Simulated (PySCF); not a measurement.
Single-point calculation of GeH₃O (charge +1)

System: GeH₃O, charge +1.
Method: PBE/def2-TZVP, RKS (PySCF 2.14.0).

The geometry is that of the parent species in another charge or spin state. The geometry comes from this level: PBE0-D4/def2-TZVP.

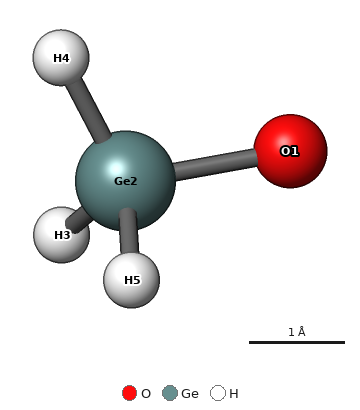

*The structure as given in the input (ball-and-stick view, seen at a tilt; atoms are numbered from 1 in the order of the input). Sticks mark near contacts.*

Bond lengths as drawn: Ge–H 1.54 Å and Ge–O 1.79 Å.

### The input (job.py)
```python
from pyscf import gto, dft

mol = gto.Mole()
mol.atom = '''
O     -2.728576     0.791039     1.468884
Ge     0.136627    -0.106392    -0.107525
H     -0.306514    -0.172343    -2.975752
H      1.035570    -2.679821     0.891006
H      1.957189     2.028432     0.645152
'''
mol.spin = 0
mol.verbose = 4
mol.basis = 'def2-tzvp'
mol.max_memory = 1860
mol.charge = 1
mol.unit = 'bohr'
mol.build()

ks = dft.RKS(mol, xc='pbe')
ks.grids.level = 5
ks.conv_tol = 1e-10
ks.kernel()
if not ks.converged:
    ks = ks.newton().run(ks.mo_coeff, ks.mo_occ)

e_final = ks.e_tot
print(f'total energy: {e_final:.8f} hartree')
```

Hardware: 1 thread of Arm Neoverse V2, 112 GiB of memory available, shared host.

Run as:
```bash
OMP_NUM_THREADS=1 python job.py
```

### Output
```
PySCF version 2.14.0

[INPUT] num. atoms = 5
[INPUT] num. electrons = 42
[INPUT] charge = 1
[INPUT] spin (= nelec alpha-beta = 2S) = 0
[INPUT] symmetry False subgroup None
[INPUT] Mole.unit = bohr
[INPUT] Symbol           X                Y                Z      unit          X                Y                Z       unit  Magmom
[INPUT]  1 O     -1.443900237463   0.418599811749   0.777299938285 AA   -2.728576000000   0.791039000000   1.468884000000 Bohr   0.0
[INPUT]  2 Ge     0.072299894796  -0.056300221824  -0.056899779604 AA    0.136627000000  -0.106392000000  -0.107525000000 Bohr   0.0
[INPUT]  3 H     -0.162200223628  -0.091199988062  -1.574700143750 AA   -0.306514000000  -0.172343000000  -2.975752000000 Bohr   0.0
[INPUT]  4 H      0.548000044312  -1.418100202545   0.471500069993 AA    1.035570000000  -2.679821000000   0.891006000000 Bohr   0.0
[INPUT]  5 H      1.035699816263   1.073399988301   0.341399735979 AA    1.957189000000   2.028432000000   0.645152000000 Bohr   0.0

nuclear repulsion = 113.909879275512
number of shells = 39
number of NR pGTOs = 170
number of NR cGTOs = 97
basis = def2-tzvp
ecp = {}

******** <class 'pyscf.dft.rks.RKS'> ********
method = RKS
initial guess = minao
damping factor = 0
level_shift factor = 0
DIIS = <class 'pyscf.scf.diis.CDIIS'>
diis_start_cycle = 1
diis_space = 8
diis_damp = 0
SCF conv_tol = 1e-10
SCF conv_tol_grad = None
SCF max_cycles = 50
direct_scf = True
direct_scf_tol = 1e-13
XC library pyscf.dft.libxc version 7.0.0
    S. Lehtola, C. Steigemann, M. J.T. Oliveira, and M. A.L. Marques.,  SoftwareX 7, 1–5 (2018)
XC functionals = pbe
    J. P. Perdew, K. Burke, and M. Ernzerhof.,  Phys. Rev. Lett. 77, 3865 (1996)
    J. P. Perdew, K. Burke, and M. Ernzerhof.,  Phys. Rev. Lett. 78, 1396 (1997)
    J. P. Perdew, K. Burke, and M. Ernzerhof.,  Phys. Rev. Lett. 77, 3865 (1996)
    J. P. Perdew, K. Burke, and M. Ernzerhof.,  Phys. Rev. Lett. 78, 1396 (1997)
radial grids:
    Treutler-Ahlrichs [JCP 102, 346 (1995); DOI:10.1063/1.469408] (M4) radial grids

becke partition: Becke, JCP 88, 2547 (1988); DOI:10.1063/1.454033
pruning grids: <function nwchem_prune>
grids dens level: 5
symmetrized grids: False
atomic radii adjust function: <function treutler_atomic_radii_adjust>
small_rho_cutoff = 0
Set gradient conv threshold to 1e-05
Initial guess from minao.
tot grids = 158336
init E= -2152.91463076513
  HOMO = -0.320139289397228  LUMO = -0.318463111441057  gap/eV = 0.04561
cycle= 1 E= -2152.70550532846  delta_E= 0.209  |g|= 1.45  |ddm|= 1.72
  HOMO = -0.407206846292586  LUMO = -0.333686739000766  gap/eV = 2.00058
cycle= 2 E= -2146.33035001796  delta_E= 6.38  |g|= 3.74  |ddm|= 5.83
  HOMO = -0.59969250526704  LUMO = -0.563425162023998  gap/eV = 0.98688
cycle= 3 E= -2152.29853066776  delta_E= -5.97  |g|= 1.64  |ddm|= 5.73
  HOMO = -0.544597178058819  LUMO = -0.542729186773731  gap/eV = 0.05083
cycle= 4 E= -2153.09979058682  delta_E= -0.801  |g|= 0.36  |ddm|= 1.39
  HOMO = -0.563203918037526  LUMO = -0.520218887119318  gap/eV = 1.16968
cycle= 5 E= -2153.07142027513  delta_E= 0.0284  |g|= 0.397  |ddm|= 1.41
  HOMO = -0.551116629716454  LUMO = -0.540210111981176  gap/eV = 0.29678
cycle= 6 E= -2153.11033120062  delta_E= -0.0389  |g|= 0.252  |ddm|= 0.249
  HOMO = -0.549963525122302  LUMO = -0.543230876913127  gap/eV = 0.18320
cycle= 7 E= -2153.12284305473  delta_E= -0.0125  |g|= 0.216  |ddm|= 1.38
  HOMO = -0.552716639946788  LUMO = -0.551338694155832  gap/eV = 0.03750
cycle= 8 E= -2153.12584102899  delta_E= -0.003  |g|= 0.18  |ddm|= 0.16
  HOMO = -0.552285445935056  LUMO = -0.549304835628139  gap/eV = 0.08111
cycle= 9 E= -2153.11984901927  delta_E= 0.00599  |g|= 0.183  |ddm|= 1.37
  HOMO = -0.56137529426307  LUMO = -0.54630006449238  gap/eV = 0.41022
cycle= 10 E= -2153.11267861136  delta_E= 0.00717  |g|= 0.258  |ddm|= 1.37
  HOMO = -0.560779232026346  LUMO = -0.547077367719457  gap/eV = 0.37285
[... cycles 11 to 40 left out ...]
cycle= 41 E= -2153.11460509979  delta_E= 0.00569  |g|= 0.227  |ddm|= 1.36
  HOMO = -0.563000961190477  LUMO = -0.542261792268976  gap/eV = 0.56434
cycle= 42 E= -2153.11352544555  delta_E= 0.00108  |g|= 0.234  |ddm|= 0.0813
  HOMO = -0.561913304510112  LUMO = -0.542323943084375  gap/eV = 0.53305
cycle= 43 E= -2153.11475450456  delta_E= -0.00123  |g|= 0.225  |ddm|= 0.0167
  HOMO = -0.56278338076614  LUMO = -0.541837547558925  gap/eV = 0.56997
cycle= 44 E= -2153.11424878456  delta_E= 0.000506  |g|= 0.23  |ddm|= 0.00934
  HOMO = -0.55992781717949  LUMO = -0.544184894029722  gap/eV = 0.42839
cycle= 45 E= -2153.11737905269  delta_E= -0.00313  |g|= 0.209  |ddm|= 0.0391
  HOMO = -0.563519214313719  LUMO = -0.540918660919545  gap/eV = 0.61499
cycle= 46 E= -2153.11548500946  delta_E= 0.00189  |g|= 0.238  |ddm|= 1.38
  HOMO = -0.563109702265454  LUMO = -0.54205914106704  gap/eV = 0.57281
cycle= 47 E= -2153.11657796485  delta_E= -0.00109  |g|= 0.233  |ddm|= 0.0336
  HOMO = -0.562433859627412  LUMO = -0.536082943524905  gap/eV = 0.71704
cycle= 48 E= -2153.11428321397  delta_E= 0.00229  |g|= 0.245  |ddm|= 0.0795
  HOMO = -0.566347285311822  LUMO = -0.538352168971612  gap/eV = 0.76179
cycle= 49 E= -2153.10699305823  delta_E= 0.00729  |g|= 0.276  |ddm|= 0.109
  HOMO = -0.561201474464655  LUMO = -0.5496055144981  gap/eV = 0.31554
cycle= 50 E= -2153.10943872915  delta_E= -0.00245  |g|= 0.286  |ddm|= 0.159
```

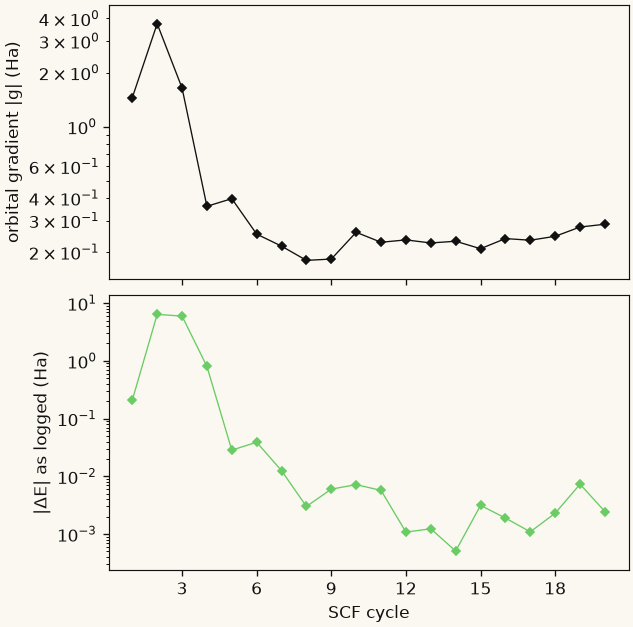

*Convergence of the self-consistent field: orbital gradient |g| and size of the energy change against the SCF cycle.*

All cycles printed in the log are drawn one after another.

```
SCF not converged.
SCF energy = -2153.10943872915

******** <class 'pyscf.soscf.newton_ah.SecondOrderRKS'> ********
method = SecondOrderRKS
initial guess = minao
damping factor = 0
level_shift factor = 0
DIIS = <class 'pyscf.scf.diis.CDIIS'>
diis_start_cycle = 1
diis_space = 8
diis_damp = 0
SCF conv_tol = 1e-10
SCF conv_tol_grad = None
SCF max_cycles = 50
direct_scf = True
direct_scf_tol = 1e-13
XC library pyscf.dft.libxc version 7.0.0
    S. Lehtola, C. Steigemann, M. J.T. Oliveira, and M. A.L. Marques.,  SoftwareX 7, 1–5 (2018)
XC functionals = pbe
    J. P. Perdew, K. Burke, and M. Ernzerhof.,  Phys. Rev. Lett. 77, 3865 (1996)
    J. P. Perdew, K. Burke, and M. Ernzerhof.,  Phys. Rev. Lett. 78, 1396 (1997)
    J. P. Perdew, K. Burke, and M. Ernzerhof.,  Phys. Rev. Lett. 77, 3865 (1996)
    J. P. Perdew, K. Burke, and M. Ernzerhof.,  Phys. Rev. Lett. 78, 1396 (1997)
radial grids:
    Treutler-Ahlrichs [JCP 102, 346 (1995); DOI:10.1063/1.469408] (M4) radial grids

becke partition: Becke, JCP 88, 2547 (1988); DOI:10.1063/1.454033
pruning grids: <function nwchem_prune>
grids dens level: 5
symmetrized grids: False
atomic radii adjust function: <function treutler_atomic_radii_adjust>
small_rho_cutoff = 0
******** <class 'pyscf.dft.rks.RKS'> Newton solver flags ********
SCF tol = 1e-10
conv_tol_grad = None
max. SCF cycles = 50
direct_scf = True
direct_scf_tol = 1e-13
max_cycle_inner = 12
max_stepsize = 0.05
ah_start_tol = 1e+09
ah_level_shift = 0
ah_conv_tol = 1e-12
ah_lindep = 1e-14
ah_start_cycle = 1
ah_max_cycle = 40
ah_grad_trust_region = 2.5
kf_interval = 4
kf_trust_region = 5
canonicalization = True
Set conv_tol_grad to 1e-05
  HOMO = -0.505737230640533  LUMO = -0.46210269440011  gap/eV = 1.18736
Initial guess E= -2153.10943872915  |g|= 0.285822
macro= 0  E= -2153.13618312948  delta_E= -0.0267444  |g|= 0.0475107  4 KF 22 JK
macro= 1  E= -2153.13604057464  delta_E= 0.000142555  |g|= 0.0239946  3 KF 15 JK
macro= 2  E= -2153.13839262157  delta_E= -0.00235205  |g|= 0.00691869  3 KF 10 JK
macro= 3  E= -2153.13840951277  delta_E= -1.68912e-05  |g|= 0.000508321  3 KF 12 JK
macro= 4  E= -2153.13840951428  delta_E= -1.51158e-09  |g|= 4.8768e-05  1 KF 7 JK
macro= 5  E= -2153.13840951428  delta_E= 4.09273e-12  |g|= 3.95894e-06  1 KF 2 JK
Canonicalize SCF orbitals
macro X = 6  E=-2153.13840951428  |g|= 3.95894e-06  total 16 KF 75 JK

WARN: HOMO -0.53374362005926 > LUMO -0.56964258433326 was found in the canonicalized orbitals.

converged SCF energy = -2153.13840951428
total energy: -2153.13840951 hartree
```

### Summary

| quantity | value |
| --- | --- |
| outcome | converged |
| total energy | −2153.138410 hartree |
| basis functions | 97 |
| HOMO | −14.52 eV |
| LUMO | −15.50 eV |
| wall time | 1.7 min |
| peak memory | 0.58 GiB |

Further notes kept with the run: dipole of an ion depends on the origin; occupied level above an empty one.
